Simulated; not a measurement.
# GaN: energy landscapes, part 2 of 3

The task, for GaN: break the symmetry and see whether a relaxation comes back and disturb the structure and relax it again.

DFT r2SCAN, scalar-relativistic, plane waves, PAW.

**5. Relaxing from there**

The COD entry's cell or inner coordinates are ideal or old and differ from later refinements, so a difference from it is no clean test against experiment.

Input file input.yaml:

```yaml
crystal:
  lattice:
    - [3.5732179784, -0.0089046896, 0.565214112]
    - [-1.7943206767, 2.406145768, -0.4043879873]
    - [0.9204370559, -0.2289969812, 5.2157459098]
  atoms:
    - { symbol: Ga, position: [0.3360800738, 0.6700782562, 0.9979520707] }
    - { symbol: Ga, position: [0.6673306756, 0.3326945116, 0.5014932324] }
    - { symbol: "N", position: [0.3290120191, 0.6640609973, 0.3740147505] }
    - { symbol: "N", position: [0.6675772315, 0.3331662349, 0.8765399465] }
basis:
  ecutwfc: 500
kpoints:
  mp_grid: { grid: [12, 12, 4] }
hamiltonian:
  xc: r2scan
scf:
  occupations: { method: gaussian, width: 0.05 }
output:
  forces: true
  stress: true
  eigenvalues: true
relax:
  adjacent_minimum: "off"
  f_tol: 0.01
  max_steps: 80
  cell: { stress_tol: 0.1 }
```

Launch:

```sh
$ dft run input.yaml --threads 2 --pin off --max-ram 5120MiB --backend cpu --events-out ev --progress --plain --runs-dir out
```

Log:

```text
Warning: RAYON_NUM_THREADS=2 ignored (pool sized by the plan → 2); use --threads N
Engine: dft, x86_64-unknown-linux-gnu
Pseudopotentials: kind: paw
Pseudopotential: Ga, paw, valence charge 13, recommended cutoff 500 eV (meta_gga), Ga.paw
Pseudopotential: N, paw, valence charge 5, recommended cutoff 500 eV (meta_gga), N.paw
Functional definition: r2SCAN
  parameter k0 = 0.174
  parameter k1 = 0.065
  parameter a1 = 4.9479
  exchange = r2scan_x(k0 = k0, k1 = k1, a1 = a1)
  correlation = r2scan_c
Crystal: 4 atoms, lattice volume = 43.413 Å³
Basis set: ecut = 500 eV, 1123 PW (Γ), exchange–correlation on 108×96×160 points (64 copies of the dense FFT grid, shifted against one another)
Bands: 22, of which v1, the nominal top of the filled ones, is band 18 counted from 1 (17 counted from 0)
Symmetry: 1 space group operations
Space group: P1 (ITA 1), of the structure as read, at distance tolerance 3.5e-5 Å
k-points: 292 of 576 (time reversal used)
Non-local potential: Ga, projectors of the file, l = 0: 2, l = 1: 2, l = 2: 3, l = 3: 1
Non-local potential: N, projectors of the file, l = 0: 2, l = 1: 2, l = 2: 1
PAW form: soft (Blöchl's): semilocal exchange-correlation on the pseudo side does not see the compensation charge
PAW frozen core: Ga, regenerated for the run's functional (the file was generated under x = pbe(κ = 0.804, μ = 0.2195149727645171), c = pbe(β = 0.06672455060314922))
PAW frozen core: N, regenerated for the run's functional (the file was generated under x = pbe(κ = 0.804, μ = 0.2195149727645171), c = pbe(β = 0.06672455060314922))
PAW one-centre angular grid: Ga, 590 points (default); XC on 160 Gauss nodes
PAW one-centre angular grid: N, 302 points (default); XC on 160 Gauss nodes
Initial density: superposition of atomic densities (neutral atoms: chi_scale 0, normalization atom), corrected by the library's trained network
Initial wavefunctions: pseudopotential atomic-orbital guess
Functional: x = r2scan, c = r2scan; τ floored in thin density (d = 2e-4 eV/Å³)
SCF iter   1: F=—  HF=-8349.538967 eV  |F-HF|=—  |Δ(HF+E_count)|=         —  Δρ=1.41e-2  dr2=5.21e-2  dr2_τ=2.46e-1  ethr=1.77e-3  ⟨swp⟩=5.5  Hψ=27799  notcnv=0
preconditioner: auto → none  [insulator: Δε(μ)=0.286 eV  Ē_g=17.222 eV  σ=0.050 eV  W_gap=1.00  n_scr=14 (ndim 8)  ℏωp=33.8 eV  f_vac=0.000  D(μ)=0.00/eV (n_scr^D=0)  ε∞_Penn≈4.9]
SCF iter   2: F=—  HF=-8349.606237 eV  |F-HF|=—  |Δ(HF+E_count)|=   6.73e-2  Δρ=5.10e-3  dr2=4.61e-3  dr2_τ=4.67e-4  ethr=1.45e-4  ⟨swp⟩=2.2  Hψ=15230  notcnv=0
SCF iter   3: F=—  HF=-8349.607027 eV  |F-HF|=—  |Δ(HF+E_count)|=   7.90e-4  Δρ=2.99e-3  dr2=1.39e-3  dr2_τ=5.45e-5  ethr=1.28e-5  ⟨swp⟩=2.0  Hψ=10030  notcnv=0
SCF iter   4: F=—  HF=-8349.607345 eV  |F-HF|=—  |Δ(HF+E_count)|=   3.18e-4  Δρ=1.04e-3  dr2=5.87e-4  dr2_τ=8.45e-5  ethr=3.85e-6  ⟨swp⟩=2.4  Hψ=11518  notcnv=0
SCF iter   5: F=—  HF=-8349.607199 eV  |F-HF|=—  |Δ(HF+E_count)|=   1.46e-4  Δρ=2.57e-4  dr2=3.41e-5  dr2_τ=4.38e-6  ethr=1.63e-6  ⟨swp⟩=2.1  Hψ=10477  notcnv=0
SCF iter   6: F=—  HF=-8349.607190 eV  |F-HF|=—  |Δ(HF+E_count)|=   8.09e-6  Δρ=6.70e-5  dr2=1.39e-6  dr2_τ=1.97e-7  ethr=9.46e-8  ⟨swp⟩=2.1  Hψ=8169  notcnv=0
SCF iter   7: F=—  HF=-8349.607191 eV  |F-HF|=—  |Δ(HF+E_count)|=   1.27e-7  Δρ=3.45e-5  dr2=4.02e-7  dr2_τ=2.60e-8  ethr=3.85e-9  ⟨swp⟩=2.1  Hψ=11549  notcnv=0
SCF iter   8: F=-8349.607191 eV  HF=-8349.607191 eV  |F-HF|=6.42e-10  |Δ(HF+E_count)|=   1.14e-8  Δρ=4.68e-6  dr2=4.30e-9  dr2_τ=9.84e-10  ethr=2.78e-10  ⟨swp⟩=3.0  Hψ=26330  notcnv=0
SCF 1 converged in 8 iterations: F = -8349.607191 eV  dr2 = 4.30e-9
relax step   1: F+E_penalty+E_count = -8349.60719059 eV  Δ(F+E_penalty+E_count) = +0.000e0 eV  max|allowed force component| = 3.843e0 eV/Å  Δτ_max = 0.0000 Å  P = +22.562 GPa  Ω = 43.413 Å³  (8 SCF iters, dr2 threshold 1.00e-7 eV, accepted)
Crystal: 4 atoms, lattice volume = 45.243 Å³
Basis set: ecut = 500 eV, 1155 PW (Γ), exchange–correlation on 108×96×160 points (64 copies of the dense FFT grid, shifted against one another)
Initial density: handed on by an earlier stage of this run
Initial wavefunctions: those handed on with the density
iter 1 solved again at ethr=8.93e-5 eV; its pass at ethr=3.10e-3 eV (dr2=3.21e-2 eV) is discarded
SCF iter   1: F=—  HF=-8350.944947 eV  |F-HF|=—  |Δ(HF+E_count)|=         —  Δρ=1.09e-2  dr2=3.19e-2  dr2_τ=7.91e-2  ethr=8.93e-5  ⟨swp⟩=2.0  Hψ=49308  notcnv=0
preconditioner: auto → none  [insulator: Δε(μ)=0.949 eV  Ē_g=17.115 eV  σ=0.050 eV  W_gap=1.00  n_scr=14 (ndim 8)  ℏωp=33.1 eV  f_vac=0.004  D(μ)=0.00/eV (n_scr^D=0)  ε∞_Penn≈4.7]
SCF iter   2: F=—  HF=-8351.010712 eV  |F-HF|=—  |Δ(HF+E_count)|=   6.58e-2  Δρ=4.80e-3  dr2=4.74e-3  dr2_τ=3.67e-4  ethr=8.86e-5  ⟨swp⟩=2.9  Hψ=13412  notcnv=0
SCF iter   3: F=—  HF=-8351.011938 eV  |F-HF|=—  |Δ(HF+E_count)|=   1.23e-3  Δρ=2.17e-3  dr2=2.05e-3  dr2_τ=2.73e-4  ethr=1.32e-5  ⟨swp⟩=2.0  Hψ=12828  notcnv=0
SCF iter   4: F=—  HF=-8351.011714 eV  |F-HF|=—  |Δ(HF+E_count)|=   2.24e-4  Δρ=8.64e-4  dr2=3.20e-4  dr2_τ=4.26e-5  ethr=5.70e-6  ⟨swp⟩=2.3  Hψ=11814  notcnv=0
SCF iter   5: F=—  HF=-8351.011691 eV  |F-HF|=—  |Δ(HF+E_count)|=   2.34e-5  Δρ=2.30e-4  dr2=1.20e-5  dr2_τ=7.36e-7  ethr=8.88e-7  ⟨swp⟩=2.2  Hψ=8742  notcnv=0
SCF iter   6: F=—  HF=-8351.011696 eV  |F-HF|=—  |Δ(HF+E_count)|=   5.32e-6  Δρ=9.09e-5  dr2=1.36e-6  dr2_τ=7.42e-8  ethr=3.34e-8  ⟨swp⟩=2.0  Hψ=11656  notcnv=0
SCF iter   7: F=-8351.011697 eV  HF=-8351.011697 eV  |F-HF|=2.09e-8  |Δ(HF+E_count)|=   1.37e-6  Δρ=1.98e-5  dr2=7.51e-8  dr2_τ=6.18e-9  ethr=1.11e-9  ⟨swp⟩=8.1  Hψ=39688  notcnv=0
SCF 2 converged in 7 iterations: F = -8351.011697 eV  dr2 = 7.51e-8
relax step   2: F+E_penalty+E_count = -8351.01169726 eV  Δ(F+E_penalty+E_count) = -1.405e0 eV  max|allowed force component| = 2.348e0 eV/Å  Δτ_max = 0.0323 Å  P = +8.924 GPa  Ω = 45.243 Å³  energy of the carried Pulay correction = -1.214e-3 eV  (7 SCF iters, dr2 threshold 4.00e-7 eV, accepted)
Crystal: 4 atoms, lattice volume = 45.200 Å³
iter 1 solved again at ethr=4.98e-5 eV; its pass at ethr=3.10e-3 eV (dr2=1.79e-2 eV) is discarded
SCF iter   1: F=—  HF=-8351.869758 eV  |F-HF|=—  |Δ(HF+E_count)|=         —  Δρ=7.74e-3  dr2=1.74e-2  dr2_τ=4.89e-2  ethr=4.98e-5  ⟨swp⟩=2.0  Hψ=50502  notcnv=0
preconditioner: auto → none  [insulator: Δε(μ)=1.460 eV  Ē_g=17.313 eV  σ=0.050 eV  W_gap=1.00  n_scr=14 (ndim 8)  ℏωp=33.1 eV  f_vac=0.003  D(μ)=0.00/eV (n_scr^D=0)  ε∞_Penn≈4.7]
SCF iter   2: F=—  HF=-8351.894294 eV  |F-HF|=—  |Δ(HF+E_count)|=   2.45e-2  Δρ=3.75e-3  dr2=3.26e-3  dr2_τ=1.65e-4  ethr=4.84e-5  ⟨swp⟩=3.1  Hψ=14038  notcnv=0
SCF iter   3: F=—  HF=-8351.895166 eV  |F-HF|=—  |Δ(HF+E_count)|=   8.72e-4  Δρ=1.99e-3  dr2=1.93e-3  dr2_τ=2.39e-4  ethr=9.07e-6  ⟨swp⟩=3.2  Hψ=15111  notcnv=0
SCF iter   4: F=—  HF=-8351.894791 eV  |F-HF|=—  |Δ(HF+E_count)|=   3.75e-4  Δρ=5.40e-4  dr2=1.13e-4  dr2_τ=1.55e-5  ethr=5.36e-6  ⟨swp⟩=2.0  Hψ=8729  notcnv=0
SCF iter   5: F=—  HF=-8351.894801 eV  |F-HF|=—  |Δ(HF+E_count)|=   9.56e-6  Δρ=1.86e-4  dr2=1.09e-5  dr2_τ=1.23e-6  ethr=3.13e-7  ⟨swp⟩=2.3  Hψ=12159  notcnv=0
SCF iter   6: F=—  HF=-8351.894802 eV  |F-HF|=—  |Δ(HF+E_count)|=   1.25e-6  Δρ=7.20e-5  dr2=9.65e-7  dr2_τ=9.67e-8  ethr=3.02e-8  ⟨swp⟩=3.0  Hψ=12924  notcnv=0
SCF iter   7: F=-8351.894802 eV  HF=-8351.894802 eV  |F-HF|=3.20e-8  |Δ(HF+E_count)|=   5.72e-7  Δρ=1.76e-5  dr2=6.28e-8  dr2_τ=5.05e-9  ethr=1.11e-9  ⟨swp⟩=8.1  Hψ=40591  notcnv=0
SCF 3 converged in 7 iterations: F = -8351.894802 eV  dr2 = 6.28e-8
relax step   3: F+E_penalty+E_count = -8351.89480232 eV  Δ(F+E_penalty+E_count) = -8.831e-1 eV  max|allowed force component| = 1.061e0 eV/Å  Δτ_max = 0.0194 Å  P = +3.924 GPa  Ω = 45.200 Å³  energy of the carried Pulay correction = -1.185e-3 eV  (7 SCF iters, dr2 threshold 4.00e-7 eV, accepted)
[... 12 lines left out ...]
relax step   4: F+E_penalty+E_count = -8352.47419075 eV  Δ(F+E_penalty+E_count) = -5.794e-1 eV  max|allowed force component| = 6.364e-1 eV/Å  Δτ_max = 0.0410 Å  P = +3.673 GPa  Ω = 44.735 Å³  energy of the carried Pulay correction = -8.818e-4 eV  (7 SCF iters, dr2 threshold 4.00e-7 eV, accepted)
[... 12 lines left out ...]
relax step   5: F+E_penalty+E_count = -8352.74247816 eV  Δ(F+E_penalty+E_count) = -2.683e-1 eV  max|allowed force component| = 1.268e-1 eV/Å  Δτ_max = 0.0162 Å  P = +1.439 GPa  Ω = 45.081 Å³  energy of the carried Pulay correction = -1.108e-3 eV  (7 SCF iters, dr2 threshold 4.00e-7 eV, accepted)
[... 11 lines left out ...]
relax step   6: F+E_penalty+E_count = -8352.75665059 eV  Δ(F+E_penalty+E_count) = -1.417e-2 eV  max|allowed force component| = 5.512e-3 eV/Å  Δτ_max = 0.0086 Å  P = +0.018 GPa  Ω = 45.377 Å³  energy of the carried Pulay correction = -1.300e-3 eV  (6 SCF iters, dr2 threshold 4.00e-7 eV, accepted)
[... 12 lines left out ...]
relax step   7: F+E_penalty+E_count = -8352.77387173 eV  Δ(F+E_penalty+E_count) = -1.722e-2 eV  max|allowed force component| = 3.657e-3 eV/Å  Δτ_max = 0.0000 Å  P = +0.467 GPa  Ω = 45.377 Å³  stress off target by 9.58e-1 GPa  SCF on the basis re-selected at this cell (its energy is not comparable with the rows above)  (7 SCF iters)
[... 10 lines left out ...]
relax step   8: F+E_penalty+E_count = -8352.77428528 eV  Δ(F+E_penalty+E_count) = -4.135e-4 eV  max|allowed force component| = 5.847e-4 eV/Å  Δτ_max = 0.0018 Å  P = +0.038 GPa  Ω = 45.476 Å³  energy of the carried Pulay correction = -6.227e-5 eV  (5 SCF iters, dr2 threshold 4.00e-7 eV, accepted)
iter 1 solved again at ethr=2.15e-8 eV; its pass at ethr=3.10e-3 eV (dr2=7.75e-6 eV) is discarded
SCF iter   1: F=—  HF=-8352.774349 eV  |F-HF|=—  |Δ(HF+E_count)|=         —  Δρ=5.08e-5  dr2=8.72e-8  dr2_τ=1.47e-8  ethr=2.15e-8  ⟨swp⟩=3.0  Hψ=44896  notcnv=0
preconditioner: auto → Resta (q_TF=auto, 2.624 Å⁻¹)  ε∞=4.6  [insulator: Δε(μ)=2.352 eV  Ē_g=17.527 eV  σ=0.050 eV  W_gap=1.00  n_scr=22 (ndim 8)  ℏωp=33.0 eV  f_vac=0.010  D(μ)=0.00/eV (n_scr^D=0)  ε∞_Penn≈4.6]
SCF iter   2: F=—  HF=-8352.774354 eV  |F-HF|=—  |Δ(HF+E_count)|=   4.65e-6  Δρ=2.65e-5  dr2=3.08e-8  dr2_τ=8.56e-8  ethr=2.42e-10  ⟨swp⟩=2.0  Hψ=11370  notcnv=0
SCF iter   3: F=—  HF=-8352.774355 eV  |F-HF|=—  |Δ(HF+E_count)|=   1.52e-6  Δρ=7.08e-6  dr2=5.51e-9  dr2_τ=5.07e-9  ethr=8.57e-11  ⟨swp⟩=3.0  Hψ=12307  notcnv=0
SCF iter   4: F=—  HF=-8352.774356 eV  |F-HF|=—  |Δ(HF+E_count)|=   9.14e-8  Δρ=1.83e-6  dr2=5.32e-10  dr2_τ=3.95e-10  ethr=1.53e-11  ⟨swp⟩=2.0  Hψ=11680  notcnv=0
SCF iter   5: F=-8352.774356 eV  HF=-8352.774356 eV  |F-HF|=2.91e-9  |Δ(HF+E_count)|=   2.85e-9  Δρ=1.11e-6  dr2=6.67e-11  dr2_τ=1.55e-10  ethr=1.00e-12  ⟨swp⟩=4.0  Hψ=23386  notcnv=0
SCF 9 converged in 5 iterations: F = -8352.774356 eV  dr2 = 6.67e-11
relax step   9: F+E_penalty+E_count = -8352.77435552 eV  Δ(F+E_penalty+E_count) = -7.025e-5 eV  max|allowed force component| = 6.026e-4 eV/Å  Δτ_max = 0.0000 Å  P = +0.037 GPa  Ω = 45.476 Å³  stress off target by 6.25e-2 GPa  SCF on the basis re-selected at this cell (its energy is not comparable with the rows above)  (5 SCF iters)
basis re-selected at this cell: Δ(F+E_penalty+E_count) = -7.025e-5 eV, ΔP = -0.001 GPa vs the last step (what re-selecting the basis moved, of the pressure what is left beyond the Pulay correction that the steps carried, after the strain that the cell walked since its last selection, with what the two solves' SCF thresholds leave and, on support functions, any second-order correction that the steps lacked; it is no measure of the basis error at this ecutwfc). This SCF's stress stands 6.25e-2 GPa from its target on what of the cell is left free (relax.cell.stress_tol is 1.00e-1 GPa) and its largest allowed force component is 6.03e-4 eV/Å (relax.f_tol is 1.00e-2 eV/Å): within both
SCF converged after 5 iterations
Free energy (F): -8352.774356 eV
Harris-Foulkes:  -8352.774356 eV  (|F-HF|=2.91e-9)
Internal energy: -8352.774356 eV  (E = F + TS)
E sigma→0 (E₀):  -8352.774356 eV
Fermi energy:    10.666003 eV
--- Per-component energies (eV) ---
  E_band       = -29.559759
  E_kinetic    = 494.383810
  E_local      = -3903.730883  (includes V_loc(G=0)·N_el)
  E_nonlocal   = 952.979475
  E_hartree    = 1801.656765
  E_xc         = -243.554633
  E_vxc        = -287.273325  (∫ρ·V_xc dr)
  E_paw        = -4274.771774  (= ΣΔE_a)
  E_vpaw       = -904.914568  (= ΣTr[D̂ρ^β])
  E_aug_tail   = -0.000045  (compensation charges beyond the density's cutoff)
  E_vtau       = 15.681997  (kinetic-family band-sum trace: ∫τ·v_τ [+ j·A + Jᵃ·Aᵃ] dr)
  E_ewald      = -3178.371802
  E_core_change = -1.365269  (= ΣΔE_core)
  E_smearing   = -0.000000  (= −TS)
  E_closure    = -0.000000  (closes the sum)
  Σ components = -8352.774356   (vs F -8352.774356, Δ=0.00e0)
--- Forces (eV/Å), atoms counted from 1 ---
  atom   1  Ga    -0.00013293    -0.00016545    -0.00046132
  atom   2  Ga    -0.00005180    -0.00007827    -0.00058534
  atom   3  N      0.00014973     0.00023215     0.00060948
  atom   4  N      0.00003654     0.00000998     0.00046455
  max |Σ_I F_I| component: 2.74e-5 eV/Å
--- Stress (GPa, compression-positive) ---
        0.024559      -0.006231      -0.015343
       -0.006231       0.050664       0.012635
       -0.015343       0.012635       0.035205
  P = ⅓ Tr σ = 0.0368 GPa (0.368 kbar)
--- Band table (eV; the first three rows and the last of 292) ---
  k-point 0: bands = ["-7.3229", "-6.3440", "-4.4014", "-4.3861", "-4.3860", "-4.3188", "-4.3187", "-4.1062", "-4.1062", "-4.0089", "-4.0088", "-2.8718", "2.2954", "8.4212", "8.4224", "9.4533", "9.4892", "9.4899", "11.8417", "14.3256", "19.4615", "20.0895"]
  k-point 1: bands = ["-7.1477", "-6.4382", "-4.3812", "-4.3811", "-4.3416", "-4.3334", "-4.3333", "-4.0875", "-4.0875", "-4.0190", "-4.0189", "-3.3806", "3.3463", "7.9455", "8.5711", "8.5723", "9.3264", "9.3272", "13.0508", "14.4274", "19.0419", "19.7715"]
  k-point 2: bands = ["-6.7509", "-6.7508", "-4.3619", "-4.3619", "-4.3618", "-4.3618", "-4.0524", "-4.0524", "-4.0492", "-4.0491", "-4.0491", "-4.0491", "5.5603", "5.5604", "8.9422", "8.9422", "8.9432", "8.9433", "14.2715", "14.2715", "18.6866", "18.6866"]
  k-point 291: bands = ["-6.2035", "-6.2034", "-4.3222", "-4.3222", "-4.2033", "-4.2031", "-4.0832", "-4.0831", "-4.0094", "-4.0093", "-2.7672", "-2.7664", "2.7705", "2.7719", "7.4829", "7.4829", "7.5368", "7.5389", "14.3926", "14.3937", "17.9262", "17.9295"]
--- Relaxed structure (7 steps of the walk, 7 accepted, 2 SCFs on fresh bases) ---
  F+E_penalty+E_count = -8352.77435552 eV   max|allowed force component| = 6.026e-4 eV/Å   (the final SCF, on the basis selected at the relaxed cell)
  cell:  # Å, volume = 45.4758 Å³
    - [3.183080895584189, 8.687529974074973e-5, 0.00024588464611596805]
    - [-1.5914625371869433, 2.7562640728192083, -0.0003043782233949077]
    - [0.00039724419354592033, -0.0003465926994909996, 5.18328470093883]
  atoms:
    - { symbol: Ga, position: [0.3333326101789993, 0.6666795645680094, 0.9991179605888098] }
    - { symbol: Ga, position: [0.6666612226557977, 0.33334374154186447, 0.49911885433323344] }
    - { symbol: N, position: [0.3333068139967873, 0.666623668441243, 0.37588100075349884] }
    - { symbol: N, position: [0.6666993531684161, 0.33335302544888307, 0.8758821844244578] }
```

Wall time 4.3 min (2 threads of Oxide Virtual Turin-like (Zen 5), shared host); peak memory 0.82 GiB.

Step by step:

```
step  energy from step 1 (eV/cell)  largest force component (eV/Å)  pressure (GPa)  volume (Å³)
   1                        0.0000                          3.8431           22.56        43.41
   2                       -1.4045                          2.3478            8.92        45.24
   3                       -2.2876                          1.0610            3.92        45.20
   4                       -2.8670                          0.6364            3.67        44.74
   5                       -3.1353                          0.1268            1.44        45.08
   6                       -3.1495                          0.0055            0.02        45.38
   7                       -3.1667                          0.0037            0.47        45.38
   8                       -3.1671                          0.0006            0.04        45.48
   9                       -3.1672                          0.0006            0.04        45.48
```

Step 1 is the start. Steps 7, 9 each repeat the geometry before them on a plane-wave basis chosen anew, so the energy can jump there without any move.

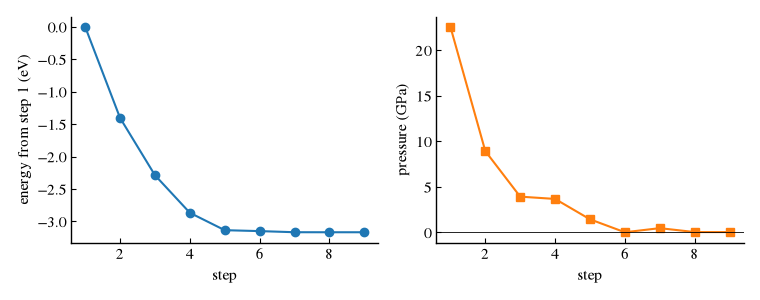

Energy and pressure along the relaxation.

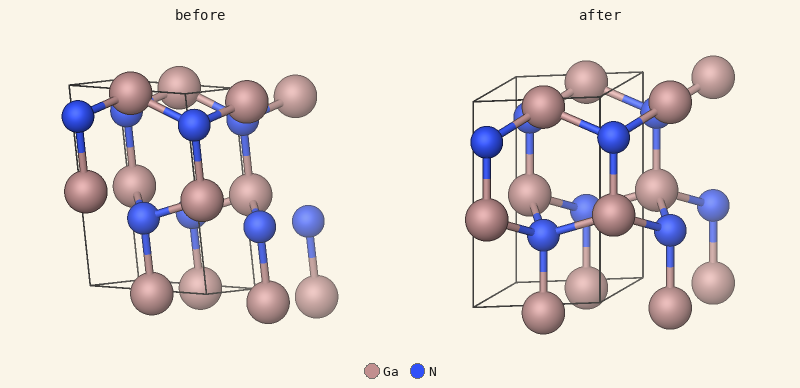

The structure before (left) and after (right) the relaxation, drawn at the same scale.

|  | before | after | change |
| --- | --- | --- | --- |
| a (Å) | 3.618 | 3.183 | -12.0 % |
| b (Å) | 3.029 | 3.183 | +5.1 % |
| c (Å) | 5.301 | 5.183 | -2.2 % |
| α (°) | 105.58 | 90.01 | -14.7 % |
| β (°) | 71.02 | 89.99 | +26.7 % |
| γ (°) | 127.44 | 120.00 | -5.8 % |
| volume (Å³/atom) | 10.85 | 11.37 | +4.8 % |
| shortest distance (Å) | 1.687 | 1.945 | +15.3 % |
| space group (0.01 Å) | P1 | P6_3mc | changed |

(Part 2 of 3 ends here.)
